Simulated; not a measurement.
# Pb (fcc): relaxation for a chemical potential

Wanted: Pb (fcc) at rest, in the settings of the defect cells.

Calculated with an electronic-structure code; plane-wave PAW DFT, LDA; relaxation of a reference phase for chemical potentials; PAW set soft_1.

Experimental background.

For Pb (elemental Pb, literature value), “Use of Cernox thermometers in AC specific heat measurements under pressure” (2019, arxiv:1901.05089) quotes earlier work: lattice constant a (cubic lattice constant) 4.95 Å [Passing remark in the paper's theory part; literature value without reference or stated …].

### Step 1. The structure

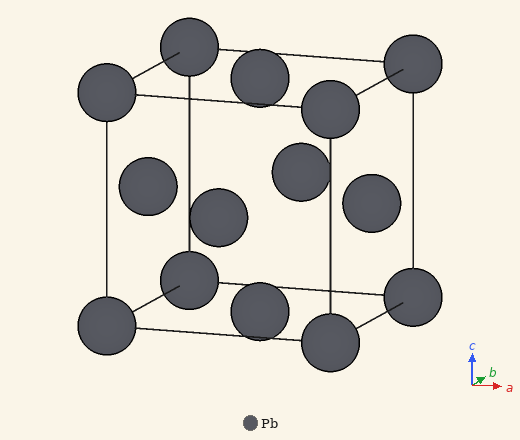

The starting structure, seen slightly off an axis (lead dark grey). This picture shows the conventional cell, with its axes. Some periodic images of atoms are drawn too.

### Step 2. Reference phase

Lattice and positions are set free, within the symmetry that the program keeps.

File lda/input.yaml:

```yaml
crystal:
  lattice:
    - [0.0, 2.47525, 2.47525]
    - [2.47525, 0.0, 2.47525]
    - [2.47525, 2.47525, 0.0]
  atoms:
    - { symbol: Pb, position: [0.0, 0.0, 0.0] }
basis:
  ecutwfc: 420
  xc_grid: 2
hamiltonian:
  xc: lda
  pseudopotentials: { kind: paw, paw: { folder: soft_1 }, xc_functional: pbe }
kpoints:
  mp_grid: { grid: [13, 13, 13] }
scf:
  occupations: { method: fermi_dirac, width: 0.05 }
  max_iter: 150
output:
  forces: true
  stress: true
relax:
  f_tol: 0.01
  max_steps: 60
  cell: {}
checkpoint:
  write: "../lda.run"
  compress: false
  write_wavefunctions: false
  write_every: 100000
```

Run with:

```sh
> dft run input.yaml --threads 2 --pin off --max-ram 7536MiB --backend cpu --events-out ev --progress --plain --runs-dir out
```

Numbers of over 12 decimals in the logs are rounded to 6 here.

The program printed:

```text
[... repeated set-up lines and file paths are left out, and long positions are rounded to six places ...]
Engine: dft, aarch64-unknown-linux-gnu
Pseudopotentials: kind: paw
Pseudopotential: Pb, paw, valence charge 14, recommended cutoff 420 eV (normal), soft_1/Pb.paw
Functional definition: SPW92
  exchange = slater_x
  correlation = pw_c
Crystal: 1 atoms, lattice volume = 30.331 Å³
Basis set: ecut = 420 eV, 609 PW (Γ), exchange–correlation on 48×48×48 points (8 copies of the dense FFT grid, shifted against one another)
Bands: 11, of which v1, the nominal top of the filled ones, is band 7 counted from 1 (6 counted from 0)
Symmetry: 48 space group operations
Space group: Fm-3m (ITA 225), of the structure as read, at distance tolerance 3.1e-5 Å
k-points: 84 of 2197
Non-local potential: Pb, projectors of the file, l = 0: 2, l = 1: 2, l = 2: 2, l = 3: 1
PAW form: soft (Blöchl's): semilocal exchange-correlation on the pseudo side does not see the compensation charge
PAW frozen core: Pb, regenerated for the run's functional, and the local potential with it (the file was generated under x = pbe(κ = 0.804, μ = 0.219515), c = pbe(β = 0.066725))
PAW one-centre angular grid: Pb, 590 points (default); XC on 64 Gauss nodes
Initial density: superposition of atomic densities (chi_scale 0.1, normalization cell)
Initial wavefunctions: pseudopotential atomic-orbital guess
Functional: x = slater, c = lda
SCF iter   1: F=—  HF=-11604.154708 eV  |F-HF|=—  |Δ(HF+E_count)|=         —  Δρ=9.72e-3  dr2=3.98e-2  ethr=3.10e-3  ⟨swp⟩=6.2  Hψ=6410  notcnv=0
preconditioner: auto → none  [metal: Δε(μ)=0.072 eV  Ē_g=19.628 eV  σ=0.050 eV  W_gap=0.34  n_scr=8 (ndim 8)  ℏωp=25.2 eV  f_vac=0.000  D(μ)=0.64/eV (n_scr^D=0)  sad-step TF]
SCF iter   2: F=—  HF=-11604.140713 eV  |F-HF|=—  |Δ(HF+E_count)|=   1.40e-2  Δρ=5.37e-3  dr2=1.34e-2  ethr=2.85e-4  ⟨swp⟩=2.1  Hψ=1923  notcnv=0  defer=14
SCF iter   3: F=—  HF=-11604.134868 eV  |F-HF|=—  |Δ(HF+E_count)|=   5.85e-3  Δρ=8.68e-4  dr2=1.35e-4  ethr=9.55e-5  ⟨swp⟩=2.2  Hψ=1774  notcnv=0  defer=14
SCF iter   4: F=—  HF=-11604.134815 eV  |F-HF|=—  |Δ(HF+E_count)|=   5.24e-5  Δρ=1.31e-4  dr2=7.96e-6  ethr=9.61e-7  ⟨swp⟩=2.0  Hψ=1660  notcnv=0  defer=14
SCF iter   5: F=—  HF=-11604.134813 eV  |F-HF|=—  |Δ(HF+E_count)|=   2.23e-6  Δρ=2.43e-5  dr2=1.57e-7  ethr=5.69e-8  ⟨swp⟩=2.2  Hψ=1423  notcnv=0  defer=14
SCF iter   6: F=-11604.134813 eV  HF=-11604.134813 eV  |F-HF|=1.19e-9  |Δ(HF+E_count)|=   9.62e-9  Δρ=2.74e-6  dr2=1.15e-9  ethr=7.14e-10  ⟨swp⟩=4.2  Hψ=3008  notcnv=0
SCF 1 converged in 6 iterations: F = -11604.134813 eV  dr2 = 1.15e-9
  greatest PAW one-centre occupation: 0.979 electrons in one spin orbital (limit 2), on the Pb atom at site 0 (counted from 0), in its partial waves of l = 2
relax step   1: F+E_penalty+E_count = -11604.13481294 eV  Δ(F+E_penalty+E_count) = +0.000e0 eV  max|allowed force component| = 0.000e0 eV/Å  Δτ_max = 0.0000 Å  P = -2.007 GPa  Ω = 30.331 Å³  (6 SCF iters, dr2 threshold 1.00e-7 eV, accepted)
[... the SCF cycles and remarks between the steps are left out from here to the last step ...]
relax step   2: F+E_penalty+E_count = -11604.14341309 eV  Δ(F+E_penalty+E_count) = -8.600e-3 eV  max|allowed force component| = 0.000e0 eV/Å  Δτ_max = 0.0000 Å  P = +0.147 GPa  Ω = 28.965 Å³  energy of the carried Pulay correction = +2.376e-4 eV  (4 SCF iters, dr2 threshold 1.00e-7 eV, accepted)
relax step   3: F+E_penalty+E_count = -11604.14343401 eV  Δ(F+E_penalty+E_count) = -2.092e-5 eV  max|allowed force component| = 0.000e0 eV/Å  Δτ_max = 0.0000 Å  P = -0.013 GPa  Ω = 29.054 Å³  energy of the carried Pulay correction = +2.215e-4 eV  (3 SCF iters, dr2 threshold 5.37e-8 eV, accepted)
Initial wavefunctions: pseudopotential atomic-orbital guess (no wavefunctions were taken with the density)
iter 1 solved again at ethr=1.98e-7 eV; its pass at ethr=3.10e-3 eV (dr2=2.77e-5 eV) is discarded
SCF iter   1: F=—  HF=-11604.143221 eV  |F-HF|=—  |Δ(HF+E_count)|=         —  Δρ=6.73e-5  dr2=2.30e-7  ethr=1.98e-7  ⟨swp⟩=3.6  Hψ=9483  notcnv=0
SCF iter   2: F=—  HF=-11604.143219 eV  |F-HF|=—  |Δ(HF+E_count)|=   1.53e-6  Δρ=3.13e-5  dr2=3.95e-8  ethr=1.64e-9  ⟨swp⟩=2.0  Hψ=1414  notcnv=0
SCF iter   3: F=—  HF=-11604.143219 eV  |F-HF|=—  |Δ(HF+E_count)|=   1.47e-8  Δρ=7.07e-6  dr2=1.84e-9  ethr=2.82e-10  ⟨swp⟩=1.0  Hψ=924  notcnv=0
SCF iter   4: F=—  HF=-11604.143219 eV  |F-HF|=—  |Δ(HF+E_count)|=   1.13e-9  Δρ=4.98e-7  dr2=2.49e-11  ethr=1.31e-11  ⟨swp⟩=3.0  Hψ=1555  notcnv=0
SCF iter   5: F=-11604.143219 eV  HF=-11604.143219 eV  |F-HF|=1.82e-12  |Δ(HF+E_count)|=    0.00e0  Δρ=5.87e-8  dr2=1.14e-12  ethr=1.00e-12  ⟨swp⟩=5.3  Hψ=3367  notcnv=0
SCF 4 converged in 5 iterations: F = -11604.143219 eV  dr2 = 1.14e-12
relax step   4: F+E_penalty+E_count = -11604.14321944 eV  Δ(F+E_penalty+E_count) = +2.146e-4 eV  max|allowed force component| = 0.000e0 eV/Å  Δτ_max = 0.0000 Å  P = -0.016 GPa  Ω = 29.054 Å³  stress off target by 1.64e-2 GPa  SCF on the basis re-selected at this cell (its energy is not comparable with the rows above)  (5 SCF iters)
basis re-selected at this cell: Δ(F+E_penalty+E_count) = +2.146e-4 eV, ΔP = -0.003 GPa vs the last step (what re-selecting the basis moved, of the pressure what is left beyond the Pulay correction that the steps carried, after the strain that the cell walked [...]
SCF converged after 5 iterations
Free energy (F): -11604.143219 eV
Harris-Foulkes:  -11604.143219 eV  (|F-HF|=1.82e-12)
Internal energy: -11604.138384 eV  (E = F + TS)
E sigma→0 (E₀):  -11604.140802 eV
Entropy (-TS):   -0.004835 eV (-4.835 meV/atom)
Fermi energy:    11.534810 eV
--- Per-component energies (eV) ---
  E_band       = -29.497454
  E_kinetic    = 294.501616
  E_local      = -953.593392  (includes V_loc(G=0)·N_el)
  E_nonlocal   = 309.282756
  E_hartree    = 365.825798
  E_xc         = -204.888572
  E_vxc        = -139.526125  (∫ρ·V_xc dr)
  E_paw        = -10089.373746  (= ΣΔE_a)
  E_vpaw       = -271.813930  (= ΣTr[D̂ρ^β])
  E_aug_tail   = -0.000009  (compensation charges beyond the density's cutoff)
  E_ewald      = -1325.815210
  E_core_change = -0.077624  (= ΣΔE_core)
  E_smearing   = -0.004835  (= −TS)
  E_closure    = -0.000000  (closes the sum)
  Σ components = -11604.143219   (vs F -11604.143219, Δ=0.00e0)
--- Forces (eV/Å), atoms counted from 1 ---
  atom   1  Pb    -0.00000000     0.00000000     0.00000000
  max |Σ_I F_I| component: 1.31e-31 eV/Å
--- Stress (GPa, compression-positive) ---
       -0.016404       0.000000       0.000000
        0.000000      -0.016404       0.000000
        0.000000       0.000000      -0.016404
  P = ⅓ Tr σ = -0.0164 GPa (-0.164 kbar)
--- Relaxed structure (3 steps of the walk, 3 accepted, 1 SCFs on fresh bases) ---
  F+E_penalty+E_count = -11604.14321944 eV   max|allowed force component| = 0.000e0 eV/Å   (the final SCF, on the basis selected at the relaxed cell)
  cell:  # Å, volume = 29.0538 Å³
    - [0, 2.440007, 2.440007]
    - [2.440007, 0, 2.440007]
    - [2.440007, 2.440007, 0]
  atoms:
    - { symbol: Pb, position: [0.0, 0.0, 0.0] }
```

Wall time 5.5 s (2 threads of Arm Neoverse V2, shared host); peak memory 0.29 GiB.

Step by step:

| step | energy less that of the first step (eV) | largest force component (eV/Å) | pressure (GPa) | volume (Å³) |
| --- | --- | --- | --- | --- |
| 1 | 0.0000 | 0.0000 | -2.01 | 30.33 |
| 2 | -0.0086 | 0.0000 | 0.15 | 28.96 |
| 3 | -0.0086 | 0.0000 | -0.01 | 29.05 |
| 4* | -0.0084 | 0.0000 | -0.02 | 29.05 |

Relaxation steps marked * repeat the geometry before them on a plane-wave basis chosen anew for their cell, so energy and pressure can jump there.

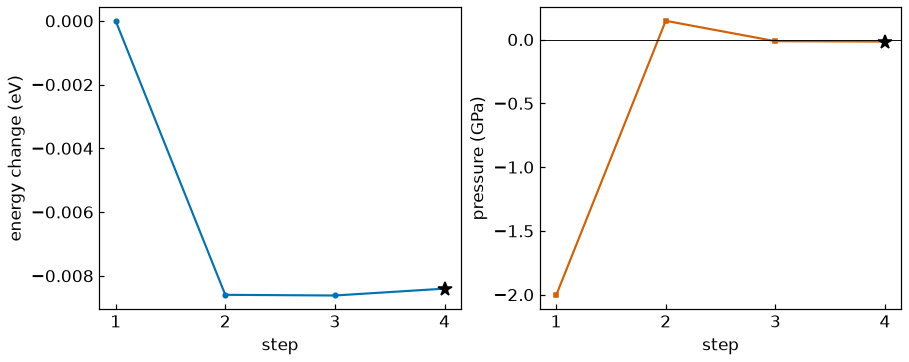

Energy and pressure along the relaxation. Stars mark steps on a basis chosen anew.

| conventional cell, symmetrised | before | after | change |
| --- | --- | --- | --- |
| a (Å) | 4.950 | 4.880 | -1.4 % |
| b (Å) | 4.950 | 4.880 | -1.4 % |
| c (Å) | 4.950 | 4.880 | -1.4 % |
| volume (Å³/atom) | 30.33 | 29.05 | -4.2 % |

Final coordinates:

```xyz
1
Lattice="0.0000 2.4400 2.4400 2.4400 0.0000 2.4400 2.4400 2.4400 0.0000" Properties=species:S:1:pos:R:3 pbc="T T T"
Pb    0.0000    0.0000    0.0000
```

This step gave:

| Quantity | Value |
| --- | --- |
| energy per atom on the program's zero | -11604.1408 eV |

The relaxation ends with a pressure of -0.02 GPa.

### Step 3. Outcome

| Property | Result |
| --- | --- |
| volume per atom, start and end | 30.33 and 29.05 Å³ |
| cell vectors at the end, lengths | 3.451, 3.451, 3.451 Å |

In words: The cell shrank by 4.2 % in volume. The energy per atom is on the program's own zero and has a meaning only in differences between runs alike.

Computed beside measured:

| quantity | measured | LDA |
| --- | --- | --- |
| lattice constant a (Å) | 4.95 | 4.880 (-1.4 %) |

Measured values from arxiv:1901.05089 (2019).

Verdict: The lattice constant a is off by -1.4 %: fair agreement. The grades are ours: good and fair within 0.7 and 1.5 % for the lattice constant a. Zero-point motion and thermal expansion are not in the computed lattice constants.

[Logs are printed without paths, hosts, clocks, repeated set-up lines and the standing remarks that a program may print on its own settings, such as how far it seeks lower states.]

[Elemental Th, Pa, Ac and Ra were run at their measured lattice, without relaxation.]

[Hosts, paths, dates, database ids (printed as entryN), source tags and the programs' standing remarks are cut or masked in the printed files.]
